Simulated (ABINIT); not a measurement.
# Phonons q calculation, with input and output: PbF$_{2}$ (part 1 of 2)

PbF$_{2}$ (3 atoms in the cell), computed with Kohn-Sham DFT of a periodic cell, PBE, PseudoDojo NC SR PBE v0.4.1 standard, no spin polarisation (ABINIT 10.8.3).

The structure derives from an entry of the Crystallography Open Database.

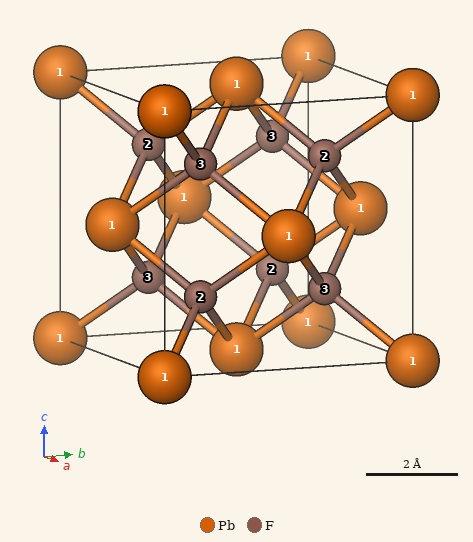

Figure 1. The structure as given in the input (ball-and-stick view of the cell 4 times as large as that of the calculation, set on its symmetry axes, seen slightly off an axis; atoms are numbered from 1 in the order of the input). An atom can appear more than once, as a periodic image. Near neighbours in the periodic cell (some may lie outside the picture): Pb has 8 F at 2.57 Å; F has 4 Pb at 2.57 Å.

**The input**
```
# Datasets
ndtset 2

# Pseudopotentials
pp_dirpath "./"
pseudos "Pb.upf, F.upf"

# Structure
acell 4.1912481663 4.1912481663 4.1912481663 Angstrom
rprim
     0.0000000000     0.7071067812     0.7071067812
     0.7071067812     0.0000000000     0.7071067812
     0.7071067812     0.7071067812     0.0000000000
ntypat 2
znucl 82 9
natom 3
typat 1 2 2
xred
            0.0            0.0            0.0
            3/4            3/4            3/4
            1/4            1/4            1/4

# Plane-wave basis
ecut 35.0

# k points
ngkpt 4 4 4
nshiftk 4
shiftk
     0.5000000000     0.5000000000     0.5000000000
     0.5000000000     0.0000000000     0.0000000000
     0.0000000000     0.5000000000     0.0000000000
     0.0000000000     0.0000000000     0.5000000000

# Exchange and correlation
ixc 11

# Bands and occupations
nband 14
occopt 1

# SCF cycle
nstep 80
diemac 6.0

# Output
prteig 0
prtebands 0
prtwf 0
prtden 0
prtpot 0

# Dataset 1: ground state
kptopt1 1
tolvrs1 1.0e-15
prtwf1 1

# Dataset 2: atomic displacements at q = 0.5 0.0 0.5
rfphon2 1
rfatpol2 1 3
rfdir2 1 1 1
getwfk2 1
kptopt2 3
nqpt2 1
qpt2 1/2 0.0 1/2
tolvrs2 1.0e-9
```

Machine: 4 threads of Arm Neoverse V1, 24 GiB of memory available, shared host.

Command:
```bash
mpirun --bind-to none -np 4 abinit run.abi > log 2>&1
```

**What the program printed**
```
.Version 10.8.3 of ABINIT
 DATASET    1 : space group Fm -3 m (#225); Bravais cF (face-center cubic)
================================================================================
 Values of the parameters that define the memory need for DATASET  1.
     intxc =       0    ionmov =       0      iscf =       7    lmnmax =       6
     lnmax =       6     mgfft =      45  mpssoang =       3    mqgrid =    3001
     natom =       3  nloc_mem =       1    nspden =       1   nspinor =       1
    nsppol =       1      nsym =      48    n1xccc =    2501    ntypat =       2
    occopt =       1   xclevel =       2
       mpw =        3494          nfft =       91125          nkpt =          10
================================================================================
================================================================================

 DATASET    2 : space group Fm -3 m (#225); Bravais cF (face-center cubic)
================================================================================
 Values of the parameters that define the memory need for DATASET  2 (RF).
     intxc =       0      iscf =       7    lmnmax =       6     lnmax =       6
     mgfft =      45  mpssoang =       3    mqgrid =    3001     natom =       3
  nloc_mem =       1    nspden =       1   nspinor =       1    nsppol =       1
      nsym =      48    n1xccc =    2501    ntypat =       2    occopt =       1
   xclevel =       2
      nfft =       91125          nkpt =         256
================================================================================
================================================================================

--------------------------------------------------------------------------------
------------- Echo of variables that govern the present computation ------------
--------------------------------------------------------------------------------
 -outvars: echo values of preprocessed input variables --------
            acell      7.9203111600E+00  7.9203111600E+00  7.9203111600E+00 Bohr
              amu      2.07200000E+02  1.89984032E+01
           diemac      6.00000000E+00
             ecut      3.50000000E+01 Hartree
           getwfk1          0
           getwfk2          1
              ixc          11
           jdtset        1    2
                       outvar_i_n : Printing only first  50 k-points.
           kptopt1          1
           kptopt2          3
         kptrlatt        4   -4    4     -4    4    4     -4   -4    4
          kptrlen      4.48040458E+01
            natom           3
            nband1         14
            nband2         14
           ndtset           2
            ngfft          45      45      45
             nkpt1         10
             nkpt2        256
             nqpt1          0
             nqpt2          1
            nstep          80
             nsym          48
           ntypat           2
        optdriver1          0
        optdriver2          1
           prtden           0
        prtebands           0
           prteig           0
            prtwf1          1
            prtwf2          0
              qpt1     0.00000000E+00  0.00000000E+00  0.00000000E+00
              qpt2     5.00000000E-01  0.00000000E+00  5.00000000E-01
           rfphon1          0
           rfphon2          1
            rprim      0.0000000000E+00  7.0710678120E-01  7.0710678120E-01
                       7.0710678120E-01  0.0000000000E+00  7.0710678120E-01
                       7.0710678120E-01  7.0710678120E-01  0.0000000000E+00
           shiftk      5.00000000E-01  5.00000000E-01  5.00000000E-01
          spgroup         225
           tolvrs1     1.00000000E-15
           tolvrs2     1.00000000E-09
            typat      1  2  2
                       outvars : Printing only first  50 k-points.
           xangst      0.0000000000E+00  0.0000000000E+00  0.0000000000E+00
                       4.4454900001E+00  4.4454900001E+00  4.4454900001E+00
                       1.4818300000E+00  1.4818300000E+00  1.4818300000E+00
            xcart      0.0000000000E+00  0.0000000000E+00  0.0000000000E+00
                       8.4007585957E+00  8.4007585957E+00  8.4007585957E+00
                       2.8002528652E+00  2.8002528652E+00  2.8002528652E+00
             xred      0.0000000000E+00  0.0000000000E+00  0.0000000000E+00
                       7.5000000000E-01  7.5000000000E-01  7.5000000000E-01
                       2.5000000000E-01  2.5000000000E-01  2.5000000000E-01
            znucl       82.00000    9.00000

================================================================================

 chkinp: Checking input parameters for consistency, jdtset=   1.

 chkinp: Checking input parameters for consistency, jdtset=   2.

================================================================================
== DATASET  1 ==================================================================

--- !DatasetInfo
iteration_state: {dtset: 1, }
dimensions: {natom: 3, nkpt: 10, mband: 14, nsppol: 1, nspinor: 1, nspden: 1, mpw: 3494, }
cutoff_energies: {ecut:  35.0, pawecutdg:  -1.0, }
electrons: {nelect:   2.80000000E+01, charge:   0.00000000E+00, occopt:   1.00000000E+00, tsmear:   1.00000000E-02, }
meta: {optdriver: 0, ionmov: 0, optcell: 0, iscf: 7, paral_kgb: 0, }
...

 Exchange-correlation functional for the present dataset will be:
  GGA: Perdew-Burke-Ernzerhof functional - ixc=11
  J.P.Perdew, K.Burke, M.Ernzerhof, PRL 77, 3865 (1996)

 Real(R)+Recip(G) space primitive vectors, cartesian coordinates (Bohr,Bohr^-1):
 R(1)=  0.0000000  5.6005057  5.6005057  G(1)= -0.0892777  0.0892777  0.0892777
 R(2)=  5.6005057  0.0000000  5.6005057  G(2)=  0.0892777 -0.0892777  0.0892777
 R(3)=  5.6005057  5.6005057  0.0000000  G(3)=  0.0892777  0.0892777 -0.0892777
 Unit cell volume ucvol=  3.5132717E+02 bohr^3
 Angles (23,13,12)=  6.00000000E+01  6.00000000E+01  6.00000000E+01 degrees

 getcut: wavevector=  0.0000  0.0000  0.0000  ngfft=  45  45  45
         ecut(hartree)=     35.000   => boxcut(ratio)=   2.08599

--- Pseudopotential description ------------------------------------------------
- pspini: atom type   1  psp file is ./Pb.upf
  82.00000  14.00000  171031                  znucl, zion, pspdat
12 -101130 2 -1 1678                          pspcod,pspxc,lmax,lloc,mmax
     nproj     2     2     2

- pspini: atom type   2  psp file is ./F.upf
   9.00000   7.00000  171031                  znucl, zion, pspdat
12 -101130 2 -1 832                           pspcod,pspxc,lmax,lloc,mmax
     nproj     2     2     1

   1.51954629E+03                                ecore*ucvol(ha*bohr**3)
--------------------------------------------------------------------------------

================================================================================

--- !BeginCycle
iteration_state: {dtset: 1, }
solver: {iscf: 7, nstep: 80, nline: 4, wfoptalg: 0, }
tolerances: {tolvrs: 1.00E-15, }
...

     iter   Etot(hartree)      deltaE(h)  residm     vres2
 ETOT  1  -118.78587521813    -1.188E+02 2.408E-01 1.376E+01
 ETOT  2  -119.58340110309    -7.975E-01 4.316E-03 9.650E+02
 ETOT  3  -119.65392999724    -7.053E-02 3.034E-04 6.394E+02
 ETOT  4  -119.66779474565    -1.386E-02 1.692E-05 5.671E+02
 ETOT  5  -119.76028584481    -9.249E-02 1.114E-03 1.053E+02
 ETOT  6  -119.78135127233    -2.107E-02 3.381E-04 3.400E+00
 ETOT  7  -119.78149754108    -1.463E-04 2.013E-06 2.677E+00
 ETOT  8  -119.78207137787    -5.738E-04 1.283E-05 2.735E-02
 ETOT  9  -119.78207814829    -6.770E-06 1.150E-07 9.184E-06
 ETOT 10  -119.78207818446    -3.616E-08 3.730E-09 1.664E-05
 ETOT 11  -119.78207818739    -2.930E-09 1.468E-10 1.054E-05
 ETOT 12  -119.78207818950    -2.111E-09 4.654E-11 2.150E-08
 ETOT 13  -119.78207818948     2.252E-11 1.892E-12 1.592E-07
 ETOT 14  -119.78207818951    -3.085E-11 4.657E-13 8.198E-09
 ETOT 15  -119.78207818951    -1.108E-12 5.605E-14 9.225E-10
 ETOT 16  -119.78207818951     1.066E-12 4.028E-15 3.358E-12
 ETOT 17  -119.78207818950     1.791E-12 8.796E-17 2.558E-12
 ETOT 18  -119.78207818951    -1.307E-12 1.538E-17 1.834E-14
 ETOT 19  -119.78207818951    -1.378E-12 2.445E-19 1.165E-15
 ETOT 20  -119.78207818951     1.720E-12 4.847E-21 1.064E-16

 At SCF step   20       vres2   =  1.06E-16 < tolvrs=  1.00E-15 =>converged.

 Cartesian components of stress tensor (hartree/bohr^3)
  sigma(1 1)= -4.12092983E-05  sigma(3 2)=  0.00000000E+00
  sigma(2 2)= -4.12092983E-05  sigma(3 1)=  0.00000000E+00
  sigma(3 3)= -4.12092983E-05  sigma(2 1)=  0.00000000E+00

--- !ResultsGS
iteration_state: {dtset: 1, }
comment   : Summary of ground state results
lattice_vectors:
- [  0.0000000,   5.6005057,   5.6005057, ]
- [  5.6005057,   0.0000000,   5.6005057, ]
- [  5.6005057,   5.6005057,   0.0000000, ]
lattice_lengths: [   7.92031,    7.92031,    7.92031, ]
lattice_angles: [ 60.000,  60.000,  60.000, ] # degrees, (23, 13, 12)
lattice_volume:   3.5132717E+02
convergence: {deltae:  1.720E-12, res2:  1.064E-16, residm:  4.847E-21, diffor: null, }
etotal    :  -1.19782078E+02
entropy   :   0.00000000E+00
fermie    :   3.80837623E-02
cartesian_stress_tensor: # hartree/bohr^3
- [ -4.12092983E-05,   0.00000000E+00,   0.00000000E+00, ]
- [  0.00000000E+00,  -4.12092983E-05,   0.00000000E+00, ]
- [  0.00000000E+00,   0.00000000E+00,  -4.12092983E-05, ]
pressure_GPa:   1.2124E+00
xred      :
- [  0.0000E+00,   0.0000E+00,   0.0000E+00, Pb]
- [  7.5000E-01,   7.5000E-01,   7.5000E-01,  F]
- [  2.5000E-01,   2.5000E-01,   2.5000E-01,  F]
cartesian_forces: # hartree/bohr
- [  4.00655071E-30,  -4.00655071E-30,  -4.00655071E-30, ]
- [ -1.40229275E-29,   2.00327535E-30,   2.00327535E-30, ]
- [  1.00163768E-29,   2.00327535E-30,   2.00327535E-30, ]
force_length_stats: {min:   6.93954939E-30, max:   1.43062476E-29, mean:   1.05517070E-29, }
...

 Integrated electronic density in atomic spheres:
 ------------------------------------------------
 Atom  Sphere_radius  Integrated_density
    1        2.00000         10.05407881
    2        2.00000          7.00152654
    3        2.00000          7.00152654
================================================================================

 ----iterations are completed or convergence reached----

 Mean square residual over all n,k,spin=   40.343E-23; max=  48.466E-22
 reduced coordinates (array xred) for    3 atoms
       0.000000000000      0.000000000000      0.000000000000
       0.750000000000      0.750000000000      0.750000000000
       0.250000000000      0.250000000000      0.250000000000
 rms dE/dt=  5.4963E-29; max dE/dt=  6.7316E-29; dE/dt below (all hartree)
    1       0.000000000000      0.000000000000      0.000000000000
    2      -0.000000000000      0.000000000000      0.000000000000
    3      -0.000000000000     -0.000000000000     -0.000000000000

 cartesian coordinates (angstrom) at end:
    1      0.00000000000000     0.00000000000000     0.00000000000000
    2      4.44549000012419     4.44549000012419     4.44549000012419
    3      1.48183000004140     1.48183000004140     1.48183000004140

 cartesian forces (hartree/bohr) at end:
    1      0.00000000000000    -0.00000000000000    -0.00000000000000
    2     -0.00000000000000     0.00000000000000     0.00000000000000
    3      0.00000000000000     0.00000000000000     0.00000000000000
 frms,max,avg= 6.3349129E-30 1.4022927E-29   0.000E+00  0.000E+00  0.000E+00 h/b

 cartesian forces (eV/Angstrom) at end:
    1      0.00000000000000    -0.00000000000000    -0.00000000000000
    2     -0.00000000000000     0.00000000000000     0.00000000000000
    3      0.00000000000000     0.00000000000000     0.00000000000000
 frms,max,avg= 3.2575432E-28 7.2108792E-28   0.000E+00  0.000E+00  0.000E+00 e/A
 length scales=  7.920311160020  7.920311160020  7.920311160020 bohr
              =  4.191248166300  4.191248166300  4.191248166300 angstroms
 Fermi (or HOMO) energy (hartree) =   0.03808   Average Vxc (hartree)=  -0.35308
 Eigenvalues (hartree) for nkpt=  10  k points:
 kpt#   1, nband= 14, wtk=  0.09375, kpt= -0.1250 -0.2500  0.0000 (reduced coord)
  -0.73011   -0.71426   -0.48807   -0.48807   -0.48713   -0.48657   -0.48556   -0.15872
  -0.06571   -0.06469   -0.04319   -0.03447   -0.02851    0.00141
 prteigrs : prtvol=0 or 1, do not print more k-points.
```

Hardware: 4 MPI ranks of Arm Neoverse V1. The machine was shared with other jobs.
